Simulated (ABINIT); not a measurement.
Geometry relaxation of Br (part 1 of 4)

- system: Br (I4/mmm, 1 atom in the cell)
- method: Kohn-Sham DFT of a periodic cell, LDA, HGH LDA, no spin polarisation (ABINIT 10.8.3)

The structure derives from a Materials Project entry.

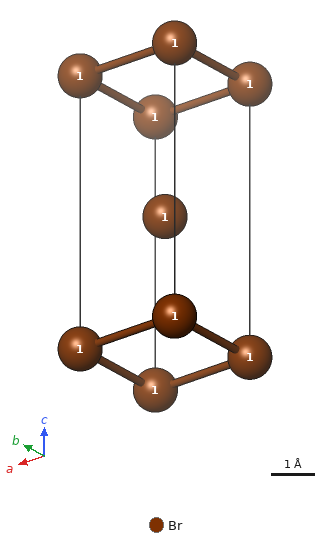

Fig. 1: The starting structure (ball-and-stick view of the cell 2 times as large as that of the calculation, set on its symmetry axes, seen at an oblique angle; atoms are numbered from 1 in the order of the input). An atom can appear more than once, as a periodic image. Near neighbours in the periodic cell (some may lie outside the picture): Br has 4 Br at 2.85 Å.

Input
```
pp_dirpath "./"
pseudos "Br.hgh"

acell 3*1.0
rprim
    -2.6900094631     2.6900094631     6.7605280354
     2.6900094631    -2.6900094631     6.7605280354
     2.6900094631     2.6900094631    -6.7605280354
ntypat 1
znucl 35
natom 1
typat 1
chkprim 0
chksymtnons 0
tolsym 1.0e-6
xred
            0.0            0.0            0.0

ecut 32.0
ecutsm 0.5

kptopt 1
ngkpt 10 10 10
nshiftk 1
shiftk 0.0 0.0 0.0

ixc 7

nband 8
occopt 3
tsmear 0.05 eV

nstep 80
tolvrs 1.0e-12

iomode 3
prteig 0
prtebands 0
prtwf 0
prtden 0

ionmov 2
optcell 2
ntime 50
tolmxf 2.0e-5
dilatmx 1.08
```

Machine: 1 thread of Arm Neoverse V1, 24 GiB of memory available, shared host.

Command:
```bash
abinit run.abi > log 2>&1
```

What the program printed
```
.Version 10.8.3 of ABINIT
 Symmetries : space group I4/m m m (#139); Bravais tI (body-center tetrag.)
================================================================================
 Values of the parameters that define the memory need of the present run
     intxc =       0    ionmov =       2      iscf =       7    lmnmax =       6
     lnmax =       6     mgfft =      45  mpssoang =       3    mqgrid =    3001
     natom =       1  nloc_mem =       1    nspden =       1   nspinor =       1
    nsppol =       1      nsym =      16    n1xccc =       0    ntypat =       1
    occopt =       3   xclevel =       1
       mpw =        2174          nfft =       91125          nkpt =         102
================================================================================
================================================================================

--------------------------------------------------------------------------------
------------- Echo of variables that govern the present computation ------------
--------------------------------------------------------------------------------
 -outvars: echo values of preprocessed input variables --------
            acell      1.0000000000E+00  1.0000000000E+00  1.0000000000E+00 Bohr
              amu      7.99040000E+01
          chkprim           0
      chksymtnons           0
          dilatmx      1.08000000E+00
             ecut      3.20000000E+01 Hartree
           ecutsm      5.00000000E-01 Hartree
           ionmov           2
                       outvar_i_n : Printing only first  50 k-points.
              ixc           7
                       outvar_i_n : Printing only first  50 k-points.
         kptrlatt       10    0    0      0   10    0      0    0   10
          kptrlen      5.38001893E+01
            natom           1
            nband           8
            ngfft          45      45      45
             nkpt         102
            nstep          80
             nsym          16
            ntime          50
           ntypat           1
                       prtocc : prtvol=0, do not print more k-points.
           occopt           3
          optcell           2
           prtden           0
        prtebands           0
           prteig           0
            prtwf           0
            rprim     -2.6900094631E+00  2.6900094631E+00  6.7605280354E+00
                       2.6900094631E+00 -2.6900094631E+00  6.7605280354E+00
                       2.6900094631E+00  2.6900094631E+00 -6.7605280354E+00
          spgroup         139
           tolmxf      2.00000000E-05
           tolsym      1.00000000E-06
           tolvrs      1.00000000E-12
           tsmear      1.83746611E-03 Hartree
            typat      1
                       outvars : Printing only first  50 k-points.
            znucl       35.00000

================================================================================

 chkinp: Checking input parameters for consistency.

================================================================================
== DATASET  1 ==================================================================

--- !DatasetInfo
iteration_state: {dtset: 1, }
dimensions: {natom: 1, nkpt: 102, mband: 8, nsppol: 1, nspinor: 1, nspden: 1, mpw: 2174, }
cutoff_energies: {ecut:  32.0, pawecutdg:  -1.0, }
electrons: {nelect:   7.00000000E+00, charge:   0.00000000E+00, occopt:   3.00000000E+00, tsmear:   1.83746611E-03, }
meta: {optdriver: 0, ionmov: 2, optcell: 2, iscf: 7, paral_kgb: 0, }
...

 Exchange-correlation functional for the present dataset will be:
  LDA: Perdew-Wang 92 LSD fit to Ceperley-Alder data - ixc=7
  J.P.Perdew and Y.Wang, PRB 45, 13244 (1992)

 Real(R)+Recip(G) space primitive vectors, cartesian coordinates (Bohr,Bohr^-1):
 R(1)= -2.6900095  2.6900095  6.7605280  G(1)=  0.0000000  0.1858730  0.0739587
 R(2)=  2.6900095 -2.6900095  6.7605280  G(2)=  0.1858730  0.0000000  0.0739587
 R(3)=  2.6900095  2.6900095 -6.7605280  G(3)=  0.1858730  0.1858730  0.0000000
 Unit cell volume ucvol=  1.9568080E+02 bohr^3
 Angles (23,13,12)=  1.39420544E+02  1.39420544E+02  5.87341865E+01 degrees

 getcut: wavevector=  0.0000  0.0000  0.0000  ngfft=  45  45  45
         ecut(hartree)=     37.325   => boxcut(ratio)=   2.06339

--- Pseudopotential description ------------------------------------------------
- pspini: atom type   1  psp file is ./Br.hgh
  35.00000   7.00000     10605                znucl, zion, pspdat
    3    1    2    0      2001   0.00000      pspcod,pspxc,lmax,lloc,mmax,r2well

 pspatm : COMMENT -
  the projectors are not normalized,
  so that the KB energies are not consistent with
  definition in PRB44, 8503 (1991).
  However, this does not influence the results obtained hereafter.

   7.69690200E+01                                ecore*ucvol(ha*bohr**3)
--------------------------------------------------------------------------------

================================================================================

=== [ionmov= 2] Broyden-Fletcher-Goldfarb-Shanno method (forces)
================================================================================

--- Iteration: ( 1/50) Internal Cycle: (1/1)
--------------------------------------------------------------------------------

---SELF-CONSISTENT-FIELD CONVERGENCE--------------------------------------------

--- !BeginCycle
iteration_state: {dtset: 1, itime: 1, icycle: 1, }
solver: {iscf: 7, nstep: 80, nline: 4, wfoptalg: 0, }
tolerances: {tolvrs: 1.00E-12, }
...

     iter   Etot(hartree)      deltaE(h)  residm     vres2
 ETOT  1  -13.451880364441    -1.345E+01 3.465E-02 3.763E+02
 ETOT  2  -13.474605210393    -2.272E-02 2.694E-03 1.105E+01
 ETOT  3  -13.474834906291    -2.297E-04 5.891E-04 9.726E-01
 ETOT  4  -13.474856300083    -2.139E-05 6.879E-04 1.289E-02
 ETOT  5  -13.474856585593    -2.855E-07 2.926E-04 3.321E-04
 ETOT  6  -13.474856593653    -8.060E-09 2.606E-04 1.560E-06
 ETOT  7  -13.474856593712    -5.866E-11 1.488E-04 4.080E-08
 ETOT  8  -13.474856593713    -1.158E-12 5.631E-05 1.170E-10
 ETOT  9  -13.474856593713    -1.599E-13 5.661E-05 1.193E-13

 At SCF step    9       vres2   =  1.19E-13 < tolvrs=  1.00E-12 =>converged.

 Cartesian components of stress tensor (hartree/bohr^3)
  sigma(1 1)=  1.18675070E-04  sigma(3 2)=  0.00000000E+00
  sigma(2 2)=  1.18675070E-04  sigma(3 1)=  0.00000000E+00
  sigma(3 3)=  3.31255445E-05  sigma(2 1)=  0.00000000E+00

--- !ResultsGS
iteration_state: {dtset: 1, itime: 1, icycle: 1, }
comment   : Summary of ground state results
lattice_vectors:
- [ -2.6900095,   2.6900095,   6.7605280, ]
- [  2.6900095,  -2.6900095,   6.7605280, ]
- [  2.6900095,   2.6900095,  -6.7605280, ]
lattice_lengths: [   7.75739,    7.75739,    7.75739, ]
lattice_angles: [139.421, 139.421,  58.734, ] # degrees, (23, 13, 12)
lattice_volume:   1.9568080E+02
convergence: {deltae: -1.599E-13, res2:  1.193E-13, residm:  5.661E-05, diffor: null, }
etotal    :  -1.34748566E+01
entropy   :   0.00000000E+00
fermie    :   6.94994722E-02
cartesian_stress_tensor: # hartree/bohr^3
- [  1.18675070E-04,   0.00000000E+00,   0.00000000E+00, ]
- [  0.00000000E+00,   1.18675070E-04,   0.00000000E+00, ]
- [  0.00000000E+00,   0.00000000E+00,   3.31255445E-05, ]
pressure_GPa:  -2.6526E+00
xred      :
- [  0.0000E+00,   0.0000E+00,   0.0000E+00, Br]
cartesian_forces: # hartree/bohr
- [ -0.00000000E+00,  -0.00000000E+00,  -0.00000000E+00, ]
force_length_stats: {min:   0.00000000E+00, max:   0.00000000E+00, mean:   0.00000000E+00, }
...

 Integrated electronic density in atomic spheres:
 ------------------------------------------------
 Atom  Sphere_radius  Integrated_density
    1        2.00000          4.08280641

---OUTPUT-----------------------------------------------------------------------

 Cartesian coordinates (xcart) [bohr]
  0.00000000000000E+00  0.00000000000000E+00  0.00000000000000E+00
 Reduced coordinates (xred)
  0.00000000000000E+00  0.00000000000000E+00  0.00000000000000E+00
 Cartesian forces (fcart) [Ha/bohr]; max,rms= 0.00000E+00 0.00000E+00 (free atoms)
 -0.00000000000000E+00 -0.00000000000000E+00 -0.00000000000000E+00
 Gradient of E wrt nuclear positions in reduced coordinates (gred)
 -0.00000000000000E+00 -0.00000000000000E+00 -0.00000000000000E+00
 Scale of Primitive Cell (acell) [bohr]
  1.00000000000000E+00  1.00000000000000E+00  1.00000000000000E+00
 Real space primitive translations (rprimd) [bohr]
 -2.69000946310000E+00  2.69000946310000E+00  6.76052803540000E+00
  2.69000946310000E+00 -2.69000946310000E+00  6.76052803540000E+00
  2.69000946310000E+00  2.69000946310000E+00 -6.76052803540000E+00
 Unitary Cell Volume (ucvol) [Bohr^3]=  1.95680804424151E+02
 Angles (23,13,12)= [degrees]
  1.39420543607677E+02  1.39420543607677E+02  5.87341865095222E+01
 Lengths [Bohr]
  7.75738623123565E+00  7.75738623123565E+00  7.75738623123565E+00
 Stress tensor in cartesian coordinates (strten) [Ha/bohr^3]
  1.18675070393447E-04  0.00000000000000E+00  0.00000000000000E+00
  0.00000000000000E+00  1.18675070393446E-04  0.00000000000000E+00
  0.00000000000000E+00  0.00000000000000E+00  3.31255444952949E-05
 Total energy (etotal) [Ha]= -1.34748565937131E+01

--- Iteration: ( 2/50) Internal Cycle: (1/1)
--------------------------------------------------------------------------------

---SELF-CONSISTENT-FIELD CONVERGENCE--------------------------------------------

--- !BeginCycle
iteration_state: {dtset: 1, itime: 2, icycle: 1, }
solver: {iscf: 7, nstep: 80, nline: 4, wfoptalg: 0, }
tolerances: {tolvrs: 1.00E-12, }
...

     iter   Etot(hartree)      deltaE(h)  residm     vres2
 ETOT  1  -13.474981910863    -1.347E+01 2.147E-02 1.018E+00
 ETOT  2  -13.475014003947    -3.209E-05 3.151E-02 8.400E-02
 ETOT  3  -13.475015733749    -1.730E-06 1.559E-02 3.792E-03
 ETOT  4  -13.475015812345    -7.860E-08 1.290E-02 2.152E-05
 ETOT  5  -13.475015812795    -4.502E-10 2.330E-03 2.288E-07
 ETOT  6  -13.475015812799    -4.180E-12 1.819E-03 1.597E-09
 ETOT  7  -13.475015812799    -3.020E-13 2.745E-04 6.020E-12
 ETOT  8  -13.475015812799     2.487E-13 2.069E-04 3.515E-14

 At SCF step    8       vres2   =  3.51E-14 < tolvrs=  1.00E-12 =>converged.

 Cartesian components of stress tensor (hartree/bohr^3)
  sigma(1 1)=  1.01075239E-04  sigma(3 2)=  0.00000000E+00
  sigma(2 2)=  1.01075239E-04  sigma(3 1)=  0.00000000E+00
  sigma(3 3)=  3.28287443E-05  sigma(2 1)=  0.00000000E+00

--- !ResultsGS
iteration_state: {dtset: 1, itime: 2, icycle: 1, }
comment   : Summary of ground state results
lattice_vectors:
- [ -2.6804324,   2.6804324,   6.7538097, ]
- [  2.6804324,  -2.6804324,   6.7538097, ]
- [  2.6804324,   2.6804324,  -6.7538097, ]
lattice_lengths: [   7.74489,    7.74489,    7.74489, ]
lattice_angles: [139.503, 139.503,  58.608, ] # degrees, (23, 13, 12)
lattice_volume:   1.9409686E+02
convergence: {deltae:  2.487E-13, res2:  3.515E-14, residm:  2.069E-04, diffor: null, }
etotal    :  -1.34750158E+01
entropy   :   0.00000000E+00
fermie    :   7.32445933E-02
cartesian_stress_tensor: # hartree/bohr^3
- [  1.01075239E-04,   0.00000000E+00,   0.00000000E+00, ]
- [  0.00000000E+00,   1.01075239E-04,   0.00000000E+00, ]
- [  0.00000000E+00,   0.00000000E+00,   3.28287443E-05, ]
pressure_GPa:  -2.3044E+00
xred      :
- [  0.0000E+00,   0.0000E+00,   0.0000E+00, Br]
cartesian_forces: # hartree/bohr
- [ -0.00000000E+00,  -0.00000000E+00,  -0.00000000E+00, ]
force_length_stats: {min:   0.00000000E+00, max:   0.00000000E+00, mean:   0.00000000E+00, }
...

 Integrated electronic density in atomic spheres:
 ------------------------------------------------
 Atom  Sphere_radius  Integrated_density
    1        2.00000          4.09722767

---OUTPUT-----------------------------------------------------------------------

 Cartesian coordinates (xcart) [bohr]
  0.00000000000000E+00  0.00000000000000E+00  0.00000000000000E+00
 Reduced coordinates (xred)
  0.00000000000000E+00  0.00000000000000E+00  0.00000000000000E+00
 Cartesian forces (fcart) [Ha/bohr]; max,rms= 0.00000E+00 0.00000E+00 (free atoms)
 -0.00000000000000E+00 -0.00000000000000E+00 -0.00000000000000E+00
 Gradient of E wrt nuclear positions in reduced coordinates (gred)
 -0.00000000000000E+00 -0.00000000000000E+00 -0.00000000000000E+00
 Scale of Primitive Cell (acell) [bohr]
  7.74489379982683E+00  7.74489379982683E+00  7.74489379982683E+00
 Real space primitive translations (rprimd) [bohr]
 -2.68043235122823E+00  2.68043235122823E+00  6.75380965023255E+00
  2.68043235122823E+00 -2.68043235122823E+00  6.75380965023255E+00
  2.68043235122823E+00  2.68043235122823E+00 -6.75380965023255E+00
 Unitary Cell Volume (ucvol) [Bohr^3]=  1.94096859960937E+02
 Angles (23,13,12)= [degrees]
  1.39503272334380E+02  1.39503272334380E+02  5.86082910350212E+01
 Lengths [Bohr]
  7.74489379982683E+00  7.74489379982683E+00  7.74489379982683E+00
 Stress tensor in cartesian coordinates (strten) [Ha/bohr^3]
  1.01075238589373E-04  0.00000000000000E+00  0.00000000000000E+00
  0.00000000000000E+00  1.01075238589371E-04  0.00000000000000E+00
  0.00000000000000E+00  0.00000000000000E+00  3.28287443409772E-05
 Total energy (etotal) [Ha]= -1.34750158127991E+01

 Difference of energy with previous step (new-old):
           Absolute (Ha)=-1.59219E-04
           Relative     =-1.18159E-05

--- Iteration: ( 3/50) Internal Cycle: (1/1)
--------------------------------------------------------------------------------

---SELF-CONSISTENT-FIELD CONVERGENCE--------------------------------------------

--- !BeginCycle
iteration_state: {dtset: 1, itime: 3, icycle: 1, }
solver: {iscf: 7, nstep: 80, nline: 4, wfoptalg: 0, }
tolerances: {tolvrs: 1.00E-12, }
...

     iter   Etot(hartree)      deltaE(h)  residm     vres2
 ETOT  1  -13.474325594163    -1.347E+01 3.386E-01 3.409E+01
 ETOT  2  -13.475341721493    -1.016E-03 8.024E-02 2.803E+00
 ETOT  3  -13.475399099880    -5.738E-05 4.653E-01 1.058E-01
 ETOT  4  -13.475401206549    -2.107E-06 8.295E-03 5.238E-04
 ETOT  5  -13.475401217718    -1.117E-08 1.525E-02 5.021E-06
 ETOT  6  -13.475401217817    -9.869E-11 1.121E-04 3.611E-08
 ETOT  7  -13.475401217818    -7.443E-13 1.602E-04 1.472E-10
 ETOT  8  -13.475401217818    -1.954E-13 1.324E-05 1.255E-12
 ETOT  9  -13.475401217818    -1.368E-13 2.444E-06 2.298E-14

 At SCF step    9       vres2   =  2.30E-14 < tolvrs=  1.00E-12 =>converged.

 Cartesian components of stress tensor (hartree/bohr^3)
  sigma(1 1)= -1.87534713E-05  sigma(3 2)=  0.00000000E+00
  sigma(2 2)= -1.87534713E-05  sigma(3 1)=  0.00000000E+00
  sigma(3 3)=  3.17857183E-05  sigma(2 1)=  0.00000000E+00

--- !ResultsGS
iteration_state: {dtset: 1, itime: 3, icycle: 1, }
comment   : Summary of ground state results
lattice_vectors:
- [ -2.6262056,   2.6262056,   6.7095794, ]
- [  2.6262056,  -2.6262056,   6.7095794, ]
- [  2.6262056,   2.6262056,  -6.7095794, ]
lattice_lengths: [   7.66892,    7.66892,    7.66892, ]
lattice_angles: [139.948, 139.948,  57.932, ] # degrees, (23, 13, 12)
lattice_volume:   1.8510269E+02
convergence: {deltae: -1.368E-13, res2:  2.298E-14, residm:  2.444E-06, diffor: null, }
etotal    :  -1.34754012E+01
entropy   :   0.00000000E+00
fermie    :   9.57072509E-02
cartesian_stress_tensor: # hartree/bohr^3
- [ -1.87534713E-05,   0.00000000E+00,   0.00000000E+00, ]
- [  0.00000000E+00,  -1.87534713E-05,   0.00000000E+00, ]
- [  0.00000000E+00,   0.00000000E+00,   3.17857183E-05, ]
pressure_GPa:   5.6108E-02
xred      :
- [  0.0000E+00,   0.0000E+00,   0.0000E+00, Br]
cartesian_forces: # hartree/bohr
- [ -0.00000000E+00,  -0.00000000E+00,  -0.00000000E+00, ]
force_length_stats: {min:   0.00000000E+00, max:   0.00000000E+00, mean:   0.00000000E+00, }
...

 Integrated electronic density in atomic spheres:
 ------------------------------------------------
 Atom  Sphere_radius  Integrated_density
    1        2.00000          4.12252834

---OUTPUT-----------------------------------------------------------------------
```

Cost: the LDA cell relaxation behind this needed 10 min on one thread of Arm Neoverse V1. The machine was shared, so the time is rough.
